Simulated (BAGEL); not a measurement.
**C4H6 (methylenecyclopropane) at HF/6-31G(d) (density fitting with cc-pvqz-jkfit, spherical functions)**

Aim: the vertical ionisation energy of C4H6 (methylenecyclopropane) at HF/6-31G* (density fitting with cc-pvqz-jkfit, spherical functions), from 2 runs. 

Program for the calculation: BAGEL 1.2.2.

2 further runs of the same task are left out: 2 set aside as unsound or not needed. Runs told in other sessions of the task aren't counted.

**Experimental background.**

From NIST CCCBDB, for the gas: dipole moment 0.4 D.

The results are compared with them further down.

## Step 1: The system as given

C4H6: 10 atoms, total charge 0, spin state singlet. As SMILES, `C=C1CC1`. The coordinates come from a PBE0-D4/def2-TZVP relaxation.

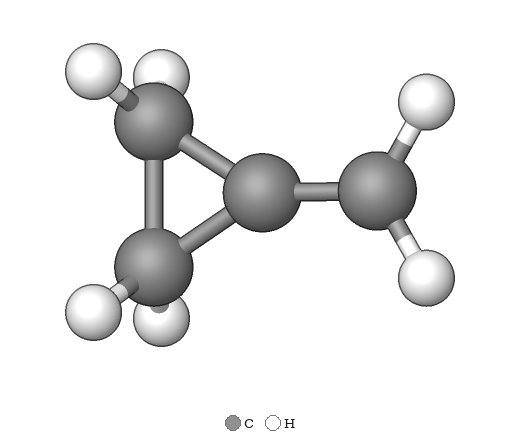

The structure, seen from a chosen angle (carbon grey, hydrogen white).

## Step 2: A single-point energy at HF/6-31G(d) (density fitting with cc-pvqz-jkfit, spherical functions)

calc.json

```json
{ "bagel": [

{
  "title": "molecule",
  "basis": "6-31gs.json",
  "df_basis": "cc-pvqz-jkfit",
  "angstrom": true,
  "geometry": [
    { "atom": "C", "xyz": [   -1.246550,    0.749310,   -0.827290 ] },
    { "atom": "C", "xyz": [   -0.267200,    0.160900,   -0.177320 ] },
    { "atom": "C", "xyz": [    0.559730,   -1.024530,    0.014480 ] },
    { "atom": "C", "xyz": [    0.756050,    0.233700,    0.858730 ] },
    { "atom": "H", "xyz": [   -1.784520,    0.237140,   -1.617880 ] },
    { "atom": "H", "xyz": [   -1.546990,    1.765000,   -0.593050 ] },
    { "atom": "H", "xyz": [    0.122140,   -1.892780,    0.496620 ] },
    { "atom": "H", "xyz": [    1.316520,   -1.257730,   -0.727620 ] },
    { "atom": "H", "xyz": [    1.642590,    0.831980,    0.674530 ] },
    { "atom": "H", "xyz": [    0.448240,    0.197000,    1.898790 ] }
  ]
},
{ "title": "hf" },
{ "title": "print", "file": "orbitals.molden", "orbitals": true }

]}
```

The basis set 6-31G* is read from a file made from the Basis Set Exchange's data (not shown).

The run is started by

```sh
$ BAGEL_NUM_THREADS=1 BAGEL calc.json > calc.out
```

Output:

```text
* using 1 threads per process

  ===============================================================
  ===============================================================

  *** Geometry ***

  { "atom" : "C", "xyz" : [     -2.355638,      1.415991,     -1.563352 ] },
  { "atom" : "C", "xyz" : [     -0.504935,      0.304057,     -0.335086 ] },
  { "atom" : "C", "xyz" : [      1.057736,     -1.936081,      0.027363 ] },
  { "atom" : "C", "xyz" : [      1.428727,      0.441629,      1.622765 ] },
  { "atom" : "H", "xyz" : [     -3.372254,      0.448130,     -3.057350 ] },
  { "atom" : "H", "xyz" : [     -2.923387,      3.335367,     -1.120702 ] },
  { "atom" : "H", "xyz" : [      0.230811,     -3.576836,      0.938476 ] },
  { "atom" : "H", "xyz" : [      2.487862,     -2.376765,     -1.375003 ] },
  { "atom" : "H", "xyz" : [      3.104045,      1.572214,      1.274677 ] },
  { "atom" : "H", "xyz" : [      0.847051,      0.372276,      3.588193 ] },

  Number of auxiliary basis functions:      730

  Since a DF basis is specified, we compute 2- and 3-index integrals:
    o Being stored without compression. Storage requirement is 0.027 GB

  Number of basis functions:       68
  Number of electrons      :       30

    * METHOD: MOLECULE                             0.55

  *** RHF ***

  === Nuclear Repulsion ===
   109.8413280263

      * DIIS with orbital gradients will be used.

  === RHF iteration (6-31gs.json) ===
      0       -154.78569889          0.01644389           0.06
      1       -154.87560528          0.00541694           0.06
      2       -154.88505602          0.00208618           0.06
      3       -154.88630011          0.00037041           0.06
      4       -154.88636118          0.00013654           0.06
      5       -154.88636908          0.00002896           0.06
      6       -154.88636982          0.00001326           0.06
      7       -154.88636993          0.00000411           0.06
      8       -154.88636995          0.00000074           0.06
      9       -154.88636995          0.00000022           0.06
     10       -154.88636995          0.00000009           0.06
     11       -154.88636995          0.00000002           0.06
     12       -154.88636995          0.00000000           0.06
    * SCF iteration converged.

    * Permanent dipole moment:
           (   -0.117054,     0.070403,    -0.077772) a.u.

    * METHOD: HF                                   0.96

    * METHOD: PRINT                                0.01

  ===============================================================
```

It took 1.7 s on 1 thread of Arm Neoverse V1, shared host; peak memory 0.12 GiB.

## Step 3: The doublet cation

job.json

```json
{ "bagel": [

{
  "title": "molecule",
  "basis": "6-31gs.json",
  "df_basis": "cc-pvqz-jkfit",
  "angstrom": "true",
  "geometry": [
    { "atom": "C", "xyz": [      -1.246550,       0.749310,      -0.827290 ] },
    { "atom": "C", "xyz": [      -0.267200,       0.160900,      -0.177320 ] },
    { "atom": "C", "xyz": [       0.559730,      -1.024530,       0.014480 ] },
    { "atom": "C", "xyz": [       0.756050,       0.233700,       0.858730 ] },
    { "atom": "H", "xyz": [      -1.784520,       0.237140,      -1.617880 ] },
    { "atom": "H", "xyz": [      -1.546990,       1.765000,      -0.593050 ] },
    { "atom": "H", "xyz": [       0.122140,      -1.892780,       0.496620 ] },
    { "atom": "H", "xyz": [       1.316520,      -1.257730,      -0.727620 ] },
    { "atom": "H", "xyz": [       1.642590,       0.831980,       0.674530 ] },
    { "atom": "H", "xyz": [       0.448240,       0.197000,       1.898790 ] }
  ]
},

{
  "title": "uhf",
  "charge": 1,
  "nopen": 1
},

{
  "title": "print",
  "file": "orbitals.molden",
  "orbitals": "true"
}

]}
```

The basis set 6-31G* is read from a file made from the Basis Set Exchange's data (not shown).

The run is started by

```sh
$ BAGEL_NUM_THREADS=1 BAGEL job.json > job.out
```

Output:

```text
* using 1 threads per process

  ===============================================================
  ===============================================================

  *** Geometry ***

  { "atom" : "C", "xyz" : [     -2.355638,      1.415991,     -1.563352 ] },
  { "atom" : "C", "xyz" : [     -0.504935,      0.304057,     -0.335086 ] },
  { "atom" : "C", "xyz" : [      1.057736,     -1.936081,      0.027363 ] },
  { "atom" : "C", "xyz" : [      1.428727,      0.441629,      1.622765 ] },
  { "atom" : "H", "xyz" : [     -3.372254,      0.448130,     -3.057350 ] },
  { "atom" : "H", "xyz" : [     -2.923387,      3.335367,     -1.120702 ] },
  { "atom" : "H", "xyz" : [      0.230811,     -3.576836,      0.938476 ] },
  { "atom" : "H", "xyz" : [      2.487862,     -2.376765,     -1.375003 ] },
  { "atom" : "H", "xyz" : [      3.104045,      1.572214,      1.274677 ] },
  { "atom" : "H", "xyz" : [      0.847051,      0.372276,      3.588193 ] },

  Number of auxiliary basis functions:      730

  Since a DF basis is specified, we compute 2- and 3-index integrals:
    o Being stored without compression. Storage requirement is 0.027 GB

  Number of basis functions:       68
  Number of electrons      :       30

    * METHOD: MOLECULE                             0.54

  *** Open-shell HF ***

  === Nuclear Repulsion ===
   109.8413280263

      * DIIS with orbital gradients will be used.

  === UHF iteration (6-31gs.json) ===
      0       -154.48830610          0.02908183           0.12
      1       -154.57359612          0.01005013           0.12
      2       -154.58277370          0.00406487           0.12
      3       -154.58444054          0.00145452           0.12
      4       -154.58481734          0.00027944           0.12
      5       -154.58485304          0.00004158           0.12
      6       -154.58485509          0.00001648           0.12
      7       -154.58485583          0.00001036           0.12
      8       -154.58485625          0.00000416           0.12
      9       -154.58485631          0.00000209           0.12
     10       -154.58485632          0.00000058           0.12
     11       -154.58485632          0.00000032           0.12
     12       -154.58485632          0.00000020           0.12
     13       -154.58485632          0.00000016           0.12
     14       -154.58485632          0.00000010           0.12
     15       -154.58485632          0.00000004           0.12
     16       -154.58485632          0.00000002           0.12
     17       -154.58485632          0.00000001           0.12
     18       -154.58485632          0.00000001           0.12
    * SCF iteration converged.

    * S^2 (UHF) is 0.7549

    * Permanent dipole moment:
           (    0.618369,    -0.371685,     0.410353) a.u.

    * METHOD: UHF                                  2.42

    * METHOD: PRINT                                0.01

  ===============================================================
```

Run time: 3.3 s. Hardware: 1 thread of Arm Neoverse V1, shared host; peak memory 0.12 GiB.

## Step 4: Summary of results

At HF/6-31G* (density fitting with cc-pvqz-jkfit, spherical functions):

| quantity | value |
| --- | --- |
| singlet C4H6: total energy | -154.88637 Eh |
| singlet C4H6: dipole moment | 0.40 D |
| singlet C4H6: HOMO energy | -9.73 eV |
| singlet C4H6: LUMO energy | 4.68 eV |
| singlet C4H6: HOMO–LUMO gap | 14.41 eV |
| doublet cation: total energy | -154.58486 Eh |
| doublet cation: ⟨S²⟩ | 0.755 |
| vertical ionisation energy (to the doublet cation) | 8.205 eV |

What this shows: Removing an electron at fixed nuclei costs 8.20 eV (189 kcal/mol). The negative HOMO energy of the first species, 9.73 eV, lies 1.52 eV above that difference. At HF/6-31G*: The measured dipole moment is 0.40 D (NIST CCCBDB); the computed value is within 0.01 D.
